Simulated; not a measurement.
# Al3Cu: energy landscapes

The task, for Al3Cu: break the symmetry and see whether a relaxation comes back.

Computed with an electronic-structure code (DFT PBEsol, scalar-relativistic, plane waves, PAW, unless a step's input says otherwise).

1 further run of the same task is left out (set aside as unsound or not needed).

## Step 1: The starting structure

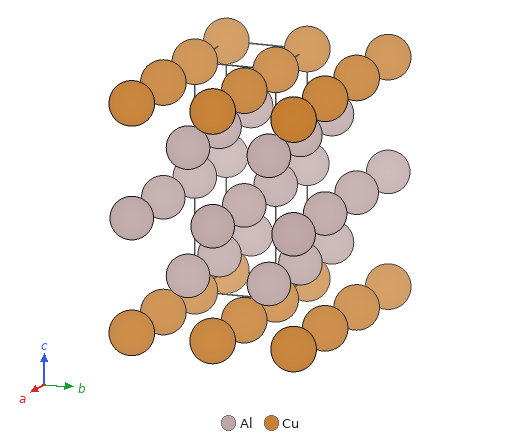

Start, viewed slightly off an axis; aluminium light grey, copper orange. 3×2×1 cells are drawn. Atoms on the faces are drawn again on the opposite ones.

Structure file:

```xyz
4
Lattice="2.7797 0.0000 0.0000 0.0000 2.7797 0.0000 0.0000 0.0000 7.6030" Properties=species:S:1:pos:R:3 pbc="T T T"
Al    0.0000    0.0000    3.8015
Al    1.3898    1.3898    1.6779
Al    1.3898    1.3898    5.9251
Cu    0.0000    0.0000    0.0000
```

It goes back to an entry of the Materials Project, which need not be the stable form.

This cell was relaxed beforehand with the same method: volume 14.69 Å³/atom, gap on the mesh none (metal).

## Step 2: The reference: the undisturbed cell on the scan's mesh

input.yaml

```yaml
crystal:
  lattice:
    - [2.7796830105, 0.0, 0.0]
    - [0.0, 2.7796830105, 0.0]
    - [0.0, 0.0, 7.6029571]
  atoms:
    - { symbol: Al, position: [0.0, 0.0, 0.5] }
    - { symbol: Al, position: [0.5, 0.5, 0.2206884227] }
    - { symbol: Al, position: [0.5, 0.5, 0.7793115773] }
    - { symbol: Cu, position: [0.0, 0.0, 0.0] }
basis:
  ecutwfc: 420
kpoints:
  mp_grid: { grid: [12, 12, 6] }
hamiltonian:
  xc: pbesol
scf:
  occupations: { method: gaussian, width: 0.15 }
output:
  forces: true
  stress: true
  eigenvalues: true
```

On the command line:

```
dft run input.yaml --threads 2 --pin off --max-ram 5120MiB --backend cpu --events-out ev --progress --plain --runs-dir out
```

Output:

```text
Warning: RAYON_NUM_THREADS=2 ignored (pool sized by the plan → 2); use --threads N
Engine: dft, x86_64-unknown-linux-gnu
Pseudopotentials: kind: paw
Pseudopotential: Al, paw, valence charge 3, recommended cutoff 420 eV (normal), Al.paw
Pseudopotential: Cu, paw, valence charge 19, recommended cutoff 420 eV (normal), Cu.paw
Functional definition: PBEsol
  exchange = pbesol_x
  correlation = pbesol_c
Crystal: 4 atoms, lattice volume = 58.745 Å³
Basis set: ecut = 420 eV, 1189 PW (Γ), exchange–correlation on 40×40×108 points (8 copies of the dense FFT grid, shifted against one another)
Bands: 18, of which v1, the nominal top of the filled ones, is band 14 counted from 1 (13 counted from 0)
Symmetry: 16 space group operations
Space group: P4/mmm (ITA 123), of the structure as read, at distance tolerance 3.9e-5 Å
k-points: 112 of 864
Non-local potential: Al, projectors of the file, l = 0: 2, l = 1: 2, l = 2: 1
Non-local potential: Cu, projectors of the file, l = 0: 3, l = 1: 2, l = 2: 3, l = 3: 1
PAW form: soft (Blöchl's): semilocal exchange-correlation on the pseudo side does not see the compensation charge
PAW frozen core: Al, regenerated for the run's functional, and the local potential with it (the file was generated under x = pbe(κ = 0.804, μ = 0.2195149727645171), c = pbe(β = 0.06672455060314922))
PAW frozen core: Cu, regenerated for the run's functional, and the local potential with it (the file was generated under x = pbe(κ = 0.804, μ = 0.2195149727645171), c = pbe(β = 0.06672455060314922))
PAW one-centre angular grid: Al, 110 points (default); XC on 64 Gauss nodes
PAW one-centre angular grid: Cu, 590 points (default); XC on 64 Gauss nodes
Initial density: superposition of atomic densities (neutral atoms: chi_scale 0, normalization atom), corrected by the library's trained network
Initial wavefunctions: pseudopotential atomic-orbital guess
Functional: x = pbesol(κ = 0.804, μ = 0.12345679012345678), c = pbesol(β = 0.046)
SCF iter   1: F=—  HF=-8162.806372 eV  |F-HF|=—  |Δ(HF+E_count)|=         —  Δρ=8.35e-3  dr2=3.02e-2  ethr=1.77e-3  ⟨swp⟩=6.0  Hψ=10675  notcnv=0
preconditioner: auto → Kerker (q_TF=auto, 2.411 Å⁻¹)  [metal: Δε(μ)=0.046 eV  Ē_g=7.244 eV  σ=0.150 eV  W_gap=0.17  n_scr=16 (ndim 8)  ℏωp=21.7 eV  f_vac=0.000  D(μ)=1.33/eV (n_scr^D=4)]
SCF iter   2: F=—  HF=-8162.800974 eV  |F-HF|=—  |Δ(HF+E_count)|=   5.40e-3  Δρ=1.63e-3  dr2=1.02e-2  ethr=1.08e-4  ⟨swp⟩=2.1  Hψ=3780  notcnv=0
SCF iter   3: F=—  HF=-8162.800123 eV  |F-HF|=—  |Δ(HF+E_count)|=   8.51e-4  Δρ=1.18e-3  dr2=4.47e-3  ethr=3.64e-5  ⟨swp⟩=1.0  Hψ=1995  notcnv=0
SCF iter   4: F=—  HF=-8162.799470 eV  |F-HF|=—  |Δ(HF+E_count)|=   6.52e-4  Δρ=3.09e-4  dr2=3.57e-4  ethr=1.60e-5  ⟨swp⟩=1.7  Hψ=2141  notcnv=0
SCF iter   5: F=—  HF=-8162.799425 eV  |F-HF|=—  |Δ(HF+E_count)|=   4.51e-5  Δρ=4.36e-5  dr2=3.37e-6  ethr=1.27e-6  ⟨swp⟩=1.9  Hψ=2182  notcnv=0
SCF iter   6: F=—  HF=-8162.799520 eV  |F-HF|=—  |Δ(HF+E_count)|=   9.50e-5  Δρ=1.29e-5  dr2=7.68e-8  ethr=3.57e-10  ⟨swp⟩=4.7  Hψ=9983  notcnv=0
SCF iter   7: F=-8162.799520 eV  HF=-8162.799520 eV  |F-HF|=8.75e-9  |Δ(HF+E_count)|=   3.69e-9  Δρ=2.97e-6  dr2=6.54e-9  ethr=2.74e-10  ⟨swp⟩=3.8  Hψ=5847  notcnv=0
SCF 1 converged in 7 iterations: F = -8162.799520 eV  dr2 = 6.54e-9
SCF converged after 7 iterations
Free energy (F): -8162.799520 eV
Harris-Foulkes:  -8162.799520 eV  (|F-HF|=8.75e-9)
Internal energy: -8162.784384 eV  (E = F + TS)
E sigma→0 (E₀):  -8162.791952 eV
Entropy (-TS):   -0.015136 eV (-3.784 meV/atom)
Fermi energy:    10.191041 eV
--- Per-component energies (eV) ---
  E_band       = -451.679751
  E_kinetic    = 370.757866
  E_local      = -7561.779060  (includes V_loc(G=0)·N_el)
  E_nonlocal   = 419.499192
  E_hartree    = 3490.246985
  E_xc         = -208.769947
  E_vxc        = -204.887093  (∫ρ·V_xc dr)
  E_paw        = -2988.047019  (= ΣΔE_a)
  E_vpaw       = -455.766781  (= ΣTr[D̂ρ^β])
  E_aug_tail   = 0.000261  (compensation charges beyond the density's cutoff)
  E_ewald      = -1684.956282
  E_core_change = 0.263619  (= ΣΔE_core)
  E_smearing   = -0.015136  (= −TS)
  E_closure    = 0.000000  (closes the sum)
  Σ components = -8162.799520   (vs F -8162.799520, Δ=0.00e0)
--- Forces (eV/Å), atoms counted from 1 ---
  atom   1  Al     0.00000000    -0.00000000     0.00000000
  atom   2  Al     0.00000000     0.00000000     0.01534727
  atom   3  Al    -0.00000000     0.00000000    -0.01534727
  atom   4  Cu    -0.00000000    -0.00000000     0.00000000
  max |Σ_I F_I| component: 1.73e-18 eV/Å
--- Stress (GPa, compression-positive) ---
        0.315472       0.000000       0.000000
        0.000000       0.315472       0.000000
        0.000000       0.000000      -0.319992
  P = ⅓ Tr σ = 0.1037 GPa (1.037 kbar)
--- Band table (eV; the first three rows and the last of 112) ---
  k-point 0: bands = ["-103.1325", "-60.6929", "-60.6123", "-60.6123", "-1.0162", "1.4004", "1.6613", "5.6769", "5.7583", "6.5745", "6.5745", "6.9733", "8.3747", "10.6640", "16.5743", "16.8334", "16.8334", "18.0892"]
  k-point 1: bands = ["-103.1325", "-60.6928", "-60.6123", "-60.6123", "-0.9442", "0.7555", "2.4254", "5.6763", "5.6770", "6.5745", "6.5745", "6.9733", "7.7383", "11.4986", "16.5720", "16.9022", "16.9022", "18.0670"]
  k-point 2: bands = ["-103.1325", "-60.6928", "-60.6123", "-60.6123", "-0.7287", "0.1258", "3.3985", "5.2931", "5.6770", "6.5745", "6.5745", "6.9361", "6.9733", "13.0156", "16.5673", "17.0514", "17.1078", "17.1078"]
  k-point 111: bands = ["-103.1299", "-60.6894", "-60.6312", "-60.6312", "4.7967", "5.5103", "5.5103", "6.3492", "7.3603", "8.3434", "8.3434", "8.5907", "8.5907", "9.6763", "9.7196", "10.8229", "11.8214", "13.4726"]
```

Wall time 3.6 s (2 threads of Intel Xeon Platinum 8488C (Sapphire Rapids), shared host); peak memory 0.42 GiB.

The reference gives a free energy of -8162.7995 eV, pressure 0.10 GPa, largest force 0.015 eV/Å and gap on the mesh none (metal).

## Step 3: Breaking the symmetry

Cell sheared at random, sigma 0.06, atoms nudged by 0.01 Å. Displacements in the unstrained cell, with the mean shift removed:

| atom | ux (Å) | uy (Å) | uz (Å) |
| --- | --- | --- | --- |
| Al1 | -0.014 | 0.010 | -0.001 |
| Al2 | 0.005 | -0.003 | -0.002 |
| Al3 | 0.010 | -0.017 | 0.004 |
| Cu4 | -0.001 | 0.010 | -0.001 |

Strain (xx, yy, zz, yz, xz, xy; engineering shear): (0.0442, -0.0350, -0.0093, -0.0933, 0.2046, 0.0413).

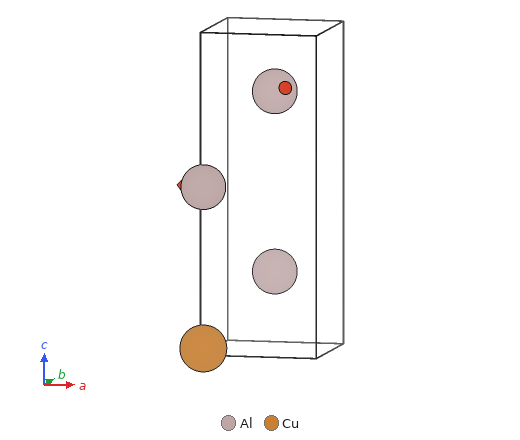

The displacements as arrows, enlarged. Each atom of the cell is drawn once.

## Step 4: Single point of the disturbed structure

input.yaml

```yaml
crystal:
  lattice:
    - [2.902662355, 0.057384442, 0.2844279098]
    - [0.057384442, 2.6824349389, -0.1296721655]
    - [0.7779639579, -0.3546778202, 7.5325772174]
  atoms:
    - { symbol: Al, position: [-0.0051633206, 0.00369443, 0.4999127421] }
    - { symbol: Al, position: [0.5017008896, 0.4988768414, 0.2203607698] }
    - { symbol: Al, position: [0.5037031714, 0.4938783987, 0.7798952134] }
    - { symbol: Cu, position: [-0.0002407405, 0.00355033, -0.0001687254] }
basis:
  ecutwfc: 420
kpoints:
  mp_grid: { grid: [12, 12, 6] }
hamiltonian:
  xc: pbesol
scf:
  occupations: { method: gaussian, width: 0.15 }
output:
  forces: true
  stress: true
  eigenvalues: true
```

On the command line:

```
dft run input.yaml --threads 2 --pin off --max-ram 5120MiB --backend cpu --events-out ev --progress --plain --runs-dir out
```

Output, cut to the lines that bear on the results:

```text
Warning: RAYON_NUM_THREADS=2 ignored (pool sized by the plan → 2); use --threads N
[...]
[... 4 set-up lines as earlier in the session ...]
[...]
Crystal: 4 atoms, lattice volume = 57.887 Å³
[...]
  atom   4  Cu     0.06396774    -0.11510677    -0.08387597
[...]
--- Stress (GPa, compression-positive) ---
        4.005527      -6.041271     -10.690179
       -6.041271       9.810827       6.645575
      -10.690180       6.645575       9.980745
  P = ⅓ Tr σ = 7.9324 GPa (79.324 kbar)
--- Band table (eV; the first three rows and the last of 436) ---
  k-point 0: bands = ["-103.1196", "-60.7867", "-60.5811", "-60.5158", "-0.9514", "1.6215", "1.8464", "5.6157", "5.7880", "6.4128", "6.6071", "7.0469", "8.8422", "11.3003", "15.9630", "16.1469", "16.1904", "17.3258"]
[...]
```

Run time: 20 s. Hardware: 2 threads of Intel Xeon Platinum 8488C (Sapphire Rapids), shared host; peak memory 0.74 GiB.

(Continued in part 2 of 4.)
